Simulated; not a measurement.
# SiC (P6_3mc): Al_Si, q = +1, part 2 of 2

Wanted: the geometry of Al_Si at charge +1 in SiC (P6_3mc), and the states that it brings. We take a cell of 108 host atoms with 1 Si taken out and 1 Al put in.

Plane-wave PAW DFT, r2SCAN; relaxation and single points of a defect supercell at fixed charge in a uniform background.

So far: Starting point; Relaxation, r2SCAN.

**2. Relaxation, r2SCAN (continued)**

Level of this step: plane-wave PAW DFT, r2SCAN; relaxation of all atoms of a defect supercell at fixed charge in a uniform background; PAW set soft_1.

The steps of the relaxation:

| step | energy less that of the first step (eV) | largest force component (eV/Å) |
| --- | --- | --- |
| 1 | 0.0000 | 3.0965 |
| 2 | -2.9113 | 1.3673 |
| 3 | -3.5816 | 1.5469 |
| 4 | -3.8980 | 0.2498 |
| 5 | -3.8906 | 0.3136 |
| 6 | -3.9067 | 0.0272 |
| 7 | -3.9071 | 0.0097 |

Relaxation step 5 was tried and not accepted.

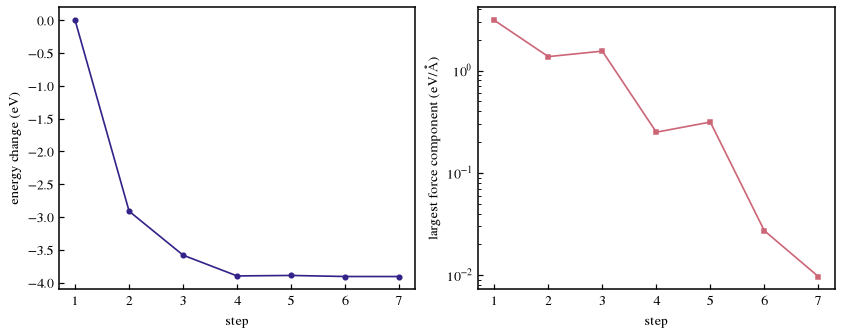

Energy and largest force along the relaxation.

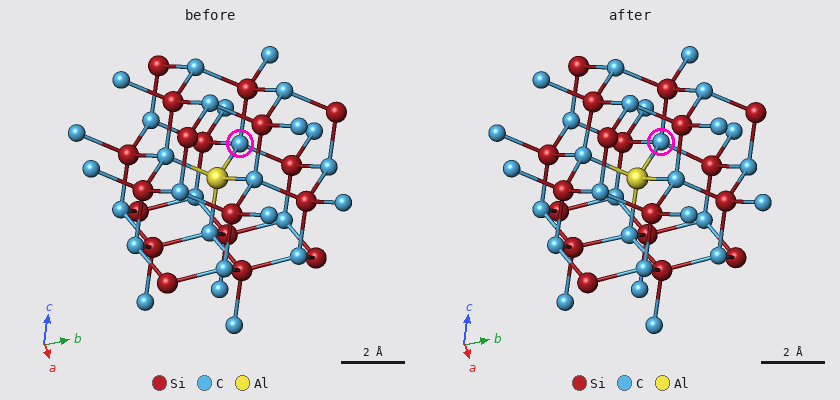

Before and after: the atoms that start within 5 Å of the centre. C71, which moves most, is ringed if it is among them.

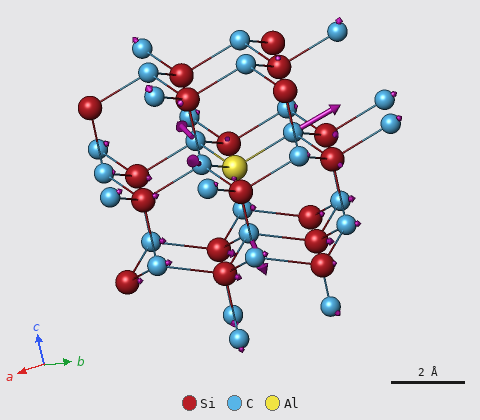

Displacements in the relaxation from the typed sites near the centre, exaggerated, the mean shift taken out; the longest in the cell stands for 0.11 Å.

The atoms that moved most (Å, from the sites as typed, ahead of the random displacement, the mean shift of all atoms taken out):

| atom | dx | dy | dz | length |
| --- | --- | --- | --- | --- |
| C71 | -0.096 | 0.051 | 0.035 | 0.114 |
| C104 | -0.017 | 0.004 | -0.094 | 0.095 |
| C59 | -0.016 | -0.082 | 0.028 | 0.088 |
| C107 | 0.051 | 0.047 | 0.030 | 0.076 |
| Si50 | -0.019 | 0.005 | -0.012 | 0.023 |
| C33 | 0.010 | 0.004 | 0.018 | 0.021 |
| Si62 | -0.019 | 0.007 | -0.005 | 0.021 |
| C43 | 0.016 | -0.005 | 0.010 | 0.020 |

The largest force component ends at 0.0097 eV/Å, within the tolerance of 0.02 eV/Å. The energy fell by 3.91 eV, counted from the randomly displaced start.

Neighbours of Al101 at the end:

| atom | distance (Å) |
| --- | --- |
| C107 | 1.957 |
| C59 | 1.979 |
| C104 | 1.980 |
| C71 | 2.006 |
| Si29 | 3.057 |
| Si89 | 3.066 |
| Si5 | 3.071 |
| Si98 | 3.076 |
| Si50 | 3.085 |
| Si77 | 3.088 |
| Si53 | 3.092 |
| Si62 | 3.094 |
| Si99 | 3.094 |
| Si51 | 3.096 |
| Si65 | 3.099 |
| Si63 | 3.100 |

**3. Single point on the relaxed structure**

The relaxed structure is kept and the sampling changed to a 2×2×2 shifted mesh. This run also reports how far each state near the gap is spread, and the spin density at the nuclei.

The sampling is now a 2×2×2 shifted mesh.

qp1_M2.point/input.yaml reads:

```yaml
crystal:
  checkpoint: "../qp1_M2.relax.run"
  host: checkpoint
total_charge: 1
basis:
  ecutwfc: 500
  xc_grid: 2
hamiltonian:
  xc: r2scan
  pseudopotentials: { kind: paw, paw: { folder: soft_1 } }
kpoints:
  mp_grid: { grid: [2, 2, 2], shift: [0.5, 0.5, 0.5] }
magnetization:
  spin_polarized: true
  initial_magnetization: 2
  spin_locking: { lock_magnetization: hard }
scf:
  occupations: { method: fermi_dirac, width: 0.01 }
  max_iter: 100
output:
  forces: true
  eigenvalues: true
  charged_corrections:
    epsilon: [7.09, 7.09, 7.35]
    static_epsilon: [10.43, 10.43, 10.95]
    defect_position: [0.666667, 0.666667, 0.499722]
  eigenstates: { localisation: true }
  populations: true
  efg: {}
checkpoint:
  read: "../qp1_M2.relax.run"
  write: "../qp1_M2.point.run"
  compress: false
  write_wavefunctions: false
  write_every: 100000
```

Run with:

```console
> dft run input.yaml --threads 4 --pin off --max-ram 15073MiB --backend cpu --events-out ev --progress --plain --runs-dir out
```

Numbers of over 12 decimals in the logs are rounded to 6 here.

The log of the run:

```text
[...]
crystal.checkpoint: the structure is that of <dir>, a `relax` run, at its step 7: its result, under r2scan at a charge of 1 e; 108 atoms read, 0 with a starting moment; crystal.structure_sha256 for this input is
[...]
Crystal: 108 atoms, lattice volume = 1116.095 Å³
Basis set: ecut = 500 eV, 28399 PW (Γ), exchange–correlation on 144×144×240 points (8 copies of the dense FFT grid, shifted against one another)
Bands: 324, of which v1, the nominal top of the filled ones, is band 215 counted from 1 (214 counted from 0)
Symmetry: 1 space group operations
[...]
k-points: 4 of 8 (time reversal used)
[...]
Stability of the state it starts from, as read at its close in the collinear treatment: not read, because the mixer in use, unlike msr1, does not test its closes by its own steps (another_mixer); its run was given moments
Starting moments: Σ|m| = 2 μB on 108 of 108 sites; this step starts from the density that it was given
[...]
SCF iter   1: F=—  HF=-48040.648671 eV  |F-HF|=—  |Δ(HF+E_count)|=         —  Δρ=2.20e-3 (↑1.51e-3 ↓2.20e-3)  dr2=1.75e-1  dr2_τ=1.82e-3  dr2_m=1.27e-2  M=2.000 μB ∫|m|=2.251 μB  β_m=1.20  ethr=4.13e-5  ⟨swp⟩=8.2  Hψ=18813  notcnv=0  defer=4
[...]
spin=Collinear: Kerker preconditioning applied to the charge; magnetization (m = ρ↑ − ρ↓) channel mixes plain (no charge-response kernel on spin).
SCF iter   2: F=—  HF=-48040.667735 eV  |F-HF|=—  |Δ(HF+E_count)|=   1.91e-2  Δρ=1.46e-3 (↑1.14e-3 ↓1.46e-3)  dr2=1.92e-1  dr2_τ=2.05e-4  dr2_m=1.21e-3  M=2.000 μB ∫|m|=2.258 μB  β_m=1.20  ethr=4.07e-5  ⟨swp⟩=4.8  Hψ=4658  notcnv=0  defer=2  κ⁻¹=1.0e0(r=1)
[...]
SCF iter  13: F=-48040.654085 eV  HF=-48040.654085 eV  |F-HF|=5.53e-10  |Δ(HF+E_count)|=   1.67e-8  Δρ=6.69e-7 (↑5.92e-7 ↓6.69e-7)  dr2=1.52e-8  dr2_τ=9.35e-11  dr2_m=3.87e-10  M=2.000 μB ∫|m|=2.248 μB  ethr=1.10e-11  ⟨swp⟩=3.0  Hψ=5740  notcnv=0
SCF 1 converged in 13 iterations: F = -48040.654085 eV  dr2 = 1.52e-8
[...]
this state was not tested for a lower state beside it, because the mixer in use, unlike msr1, does not test its closes by its own steps (another_mixer; see scf.mixing.algorithm and scf.lower_state_search)
SCF converged after 13 iterations
Magnetization: 2.0000 μB (216.0000 up, 214.0000 down)
Absolute magnetization: 2.2542 μB (∫|ρ↑−ρ↓|, with the PAW one-centre terms)
[...]
Per-site moments (μB) at R_I (Å): [(0.000363693, 0.776352), (0.000603105, 0.776963), (-0.000225288, 0.777676), [... 105 left out ...]
Free energy (F): -48040.654085 eV
[...]
Internal energy: -48040.647844 eV  (E = F + TS)
E sigma→0 (E₀):  -48040.650964 eV
Entropy (-TS):   -0.006241 eV (-0.058 meV/atom)
Fermi energy:    9.229677 (↑ 10.665863, ↓ 9.162215) eV
[...]
--- Forces (eV/Å), atoms counted from 1 ---
  atom   1  Si     0.00428119     0.01432389    -0.01003519
  atom   2  Si     0.04865088    -0.01664609     0.00179939
  [... 2 atoms left out ...]
  atom   5  Si    -0.21504528     0.12311498    -0.10258958
  [... 23 atoms left out ...]
  atom  29  Si     0.05557998     0.09328563     0.01536841
  [... 21 atoms left out ...]
  atom  51  Si    -0.07049142    -0.11848350    -0.08502454
  [... 7 atoms left out ...]
  atom  59  C      0.21181260     0.00908329     0.14112475
  [... 11 atoms left out ...]
  atom  71  C      0.17075095    -0.04481653    -0.07915701
  [... 5 atoms left out ...]
  atom  77  Si    -0.21500964    -0.17828411     0.14316553
  [... 11 atoms left out ...]
  atom  89  Si    -0.13738605    -0.14269406     0.06382718
  [... 11 atoms left out ...]
  atom 101  Al    -0.33284710     0.02254159    -0.06172967
  [... 2 atoms left out ...]
  atom 104  C     -0.01823055     0.08762780     0.01939340
  [... 2 atoms left out ...]
  atom 107  C      0.26643069    -0.10758493     0.11329818
  [... 1 atom left out ...]
  max |Σ_I F_I| component: 6.44e-2 eV/Å
--- PAW observables at the nuclei: V_zz in 10²¹ V/m², potentials from the cell's mean, atoms counted from 1 ---
  [... 8 lines on atoms farther from the defect left out ...]
  atom   5  Si V_zz =    -0.871531   η = 0.4248   by run symmetry: allowed
            electrostatic potential = -1361.527630 V   contact ρ = 12850.768584 e/Å³   contact ρ_s (e/Å³): all electrons -0.112929, valence -0.107439
  [... 46 lines on atoms farther from the defect left out ...]
  atom  29  Si V_zz =    -0.678749   η = 0.3196   by run symmetry: allowed
[...]
atom  51  Si V_zz =    -0.610848   η = 0.5888   by run symmetry: allowed
[...]
atom  59  C  V_zz =    -0.386194   η = 0.4036   by run symmetry: allowed
[...]
atom  71  C  V_zz =    -0.099211   η = 0.4056   by run symmetry: allowed
[...]
atom  77  Si V_zz =    +0.756883   η = 0.9391   by run symmetry: allowed
[...]
atom  89  Si V_zz =    -0.730532   η = 0.8256   by run symmetry: allowed
[...]
atom 101  Al V_zz =    +0.859285   η = 0.8688   by run symmetry: allowed
[...]
atom 104  C  V_zz =    -0.553335   η = 0.0648   by run symmetry: allowed
[...]
atom 107  C  V_zz =    -0.705788   η = 0.1355   by run symmetry: allowed
[...]
F Makov-Payne    = n/a  (the rows are of the electrons' constant alone; dft place-levels tells what screens the charge)
[...]
--- Band table (eV; the first three rows and the last of 8) ---
[...]
[... further k-points left out ...]
--- Löwdin populations: 108 sites ---
  site symbol       q [e]    m [muB]
     0     Si      2.9259    -0.0033
     1     Si      2.9259    -0.0030
  [... 2 atoms left out ...]
     4     Si      2.9319    -0.0073
  [... 23 atoms left out ...]
    28     Si      2.9365    -0.0059
  [... 21 atoms left out ...]
    50     Si      2.9371    -0.0086
  [... 7 atoms left out ...]
    58      C      4.9989     0.1510
  [... 11 atoms left out ...]
    70      C      4.9809     0.1817
  [... 5 atoms left out ...]
    76     Si      2.9374    -0.0095
  [... 11 atoms left out ...]
    88     Si      2.9380    -0.0074
  [... 11 atoms left out ...]
   100     Al      2.0717     0.0218
  [... 2 atoms left out ...]
   103      C      5.0154     0.1169
  [... 2 atoms left out ...]
   106      C      5.0161     0.1178
  [... 1 atom left out ...]
  spilling = 0.010031 (of n_electrons = 430.000000)
```

Run time: 8.9 min. Hardware: 4 threads of Arm Neoverse V1, shared host; peak memory 9.1 GiB; 34 min of CPU time.

The column dr2 measures how far the density is from self-consistency, as an energy; F and HF (Harris–Foulkes) agree once it is small.

Under r2SCAN at a 2×2×2 shifted mesh the largest force component on this structure is 0.33 eV/Å, so it isn't at rest in these settings.

From eigenstates.tsv, first k-point; energies on the run's zero. The participation number counts the atoms that a state is spread over, of 108; bands count from 0.

| spin | band | energy (eV) | occupation | participation | largest share on | share |
| --- | --- | --- | --- | --- | --- | --- |
| down | 208 | 8.588 | 1.00 | 72.4 | C93 | 0.03 |
| down | 209 | 8.667 | 1.00 | 65.7 | C59 | 0.05 |
| down | 210 | 8.742 | 1.00 | 58.5 | C20 | 0.04 |
| down | 211 | 8.835 | 1.00 | 61.5 | C71 | 0.04 |
| down | 212 | 8.919 | 1.00 | 74.1 | C43 | 0.02 |
| down | 213 | 8.978 | 1.00 | 66.1 | C104 | 0.04 |
| down | 214 | 9.174 | 0.23 | 38.5 | C59 | 0.08 |
| down | 215 | 9.288 | 0.00 | 26.3 | C71 | 0.14 |
| down | 216 | 12.242 | 0.00 | 93.8 | Si64 | 0.02 |
| down | 217 | 12.257 | 0.00 | 100.7 | Si4 | 0.02 |
| down | 218 | 12.535 | 0.00 | 96.6 | Si75 | 0.02 |
| up | 210 | 8.669 | 1.00 | 59.1 | C107 | 0.04 |
| up | 211 | 8.760 | 1.00 | 62.7 | C71 | 0.04 |
| up | 212 | 8.861 | 1.00 | 74.2 | C43 | 0.02 |
| up | 213 | 8.913 | 1.00 | 68.0 | C104 | 0.05 |
| up | 214 | 9.031 | 1.00 | 47.4 | C71 | 0.07 |
| up | 215 | 9.142 | 1.00 | 66.3 | C71 | 0.05 |
| up | 216 | 12.226 | 0.00 | 95.0 | Si64 | 0.02 |
| up | 217 | 12.240 | 0.00 | 100.9 | Si4 | 0.02 |
| up | 218 | 12.520 | 0.00 | 96.8 | Si75 | 0.02 |
| up | 219 | 12.529 | 0.00 | 91.9 | Si87 | 0.02 |
| up | 220 | 12.813 | 0.00 | 105.3 | Si4 | 0.01 |

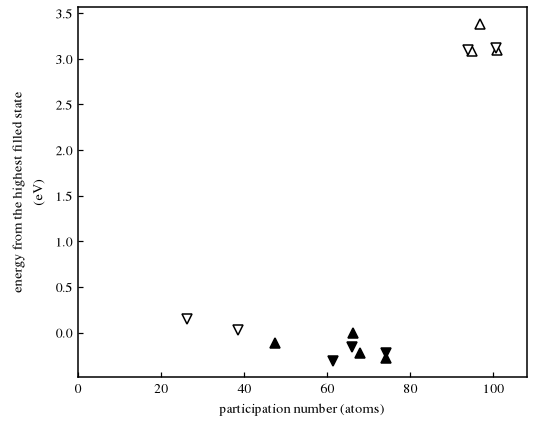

States next to the filling edge at the first k-point: energy against spread. Filled marks are occupied, open marks empty; triangles up and down are the spins.

Löwdin populations of the atoms near the centre, and their excess over far atoms of the same element, which can also hold differences between inequivalent host sites (the log counts sites from 0):

| atom | distance from the centre (Å) | electrons | excess |
| --- | --- | --- | --- |
| Al101 | 0.01 | 2.072 | - |
| C107 | 1.96 | 5.016 | 0.051 |
| C59 | 1.97 | 4.999 | 0.034 |
| C104 | 1.99 | 5.015 | 0.050 |
| C71 | 2.00 | 4.981 | 0.016 |
| Si29 | 3.06 | 2.936 | 0.000 |
| Si89 | 3.07 | 2.938 | 0.002 |
| Si5 | 3.07 | 2.932 | -0.004 |

The largest moments in the atoms' spheres: C71 0.11, C59 0.09, C107 0.07, C104 0.07, C47 0.06, C35 0.05 μB.

Contact couplings A = (2/3) μ0 ge μB gN μN ρs / (2S h), for each element's most abundant magnetic isotope:

| atom | isotope | distance from the centre (Å) | contact spin density (e/Å³) | A (MHz) |
| --- | --- | --- | --- | --- |
| Al101 | 27Al | 0.01 | -0.120 | -10.4 |
| Si77 | 29Si | 3.09 | -0.140 | 9.2 |
| Si65 | 29Si | 3.09 | -0.137 | 9.0 |
| Si63 | 29Si | 3.09 | -0.134 | 8.8 |
| Si53 | 29Si | 3.09 | -0.130 | 8.6 |
| C71 | 13C | 2.00 | 0.102 | 8.5 |
| Si41 | 29Si | 5.32 | -0.125 | 8.2 |
| Si89 | 29Si | 3.07 | -0.122 | 8.1 |
| Si51 | 29Si | 3.09 | -0.115 | 7.6 |
| Si5 | 29Si | 3.07 | -0.113 | 7.4 |

From the caveats of place-levels on the r2SCAN run of this state at a 2×2×2 shifted mesh, each cut to its opening words:

- charge +1 (2 μB): it parts from the run at its places by a charge that spreads by about 5.3 Å along one vector (2.6 Å or more is wide), by its potential at epsilon [7.09, 7.09, [...]
- charge +1 (2 μB): its alignment with the host at atomic sites is doubtful: the mean over the far sites moves by +0.1029 eV from their farther parts to their nearer, more than [...]
- charge +1 (2 μB): the host's ions (past the first shell or, of a walk that freed a part, those that it held) aren't shown at rest: they stand up to 0.020 Å off their sites, 0.35 [...]
- charge +1 (2 μB): its moments are held at its close (magnetization.spin_locking), by a field of 0.067 eV a Bohr magneton, and its energy and levels are of the state that this [...]
- charge +1 (2 μB): flagged: stability check not made

**4. What came out**

* charge: +1
* total moment: 2.00 μB, locked in the input
* energy over the lowest state of this charge, uncorrected: 0.05 eV
* energy gained in the first finished relaxation of this state as set up: 3.91 eV, from the randomly displaced start
* largest displacement from the ideal sites: 0.11 Å
* neighbours of Al101: C 1.96, C 1.98, C 1.98, C 2.01, Si 3.06, Si 3.07, Si 3.07, Si 3.08, Si 3.09, Si 3.09, Si 3.09, Si 3.09, Si 3.09, Si 3.10 Å
* move of Al101 off its site: 0.01 Å
* states at the filling edge: filled in part
* largest moment in an atom's sphere: 0.11 μB on C71

What this shows: At charge +1 the cell relaxes by 3.91 eV from its start (a figure that depends in part on that start) in its first finished relaxation; after the last one (r2SCAN) atoms stand up to 0.11 Å from the ideal sites. place-levels (r2SCAN) holds charge +1 at 0 μB (lowest) and 2 μB (0.06 eV over the lowest), and puts (+1/0) at -0.03 eV (with band filling) above the valence top, with a gap of 2.37 eV. Another run of this charge, with another spin or start, lies 0.05 eV lower under r2SCAN at a 2×2×2 shifted mesh, a margin that sampling or further relaxation can turn. The energy fell by 3.907 eV from the randomly displaced start; against the sites as typed, C71 ends farthest off, by 0.11 Å, once the mean shift is taken out. Under r2SCAN at a 2×2×2 shifted mesh, some levels at the filling edge are filled in part, under a smearing of 0.01 eV. Under r2SCAN the spin or a carrier reads as spread out; as far as it is, those hyperfine couplings shrink as the cell grows and aren't those of a centre alone. What this leaves open: r2SCAN makes the gap too small and tends to spread out bound carriers; force components of up to 0.33 eV/Å remain in a run at the final settings.

[Logs are printed without paths, hosts, clocks, repeated set-up lines and the standing remarks that a program may print on its own settings, such as how far it seeks lower states.]

[Hosts, paths, dates, database ids (printed as entryN), source tags and the programs' standing remarks are cut or masked in the printed files.]

[A defect's name tells the site on which it was built; relaxed atoms can leave that site.]

[For some hosts the program warned that the k-mesh of the response run may be too coarse for force constants and the static dielectric constant; such warnings are not shown here.]
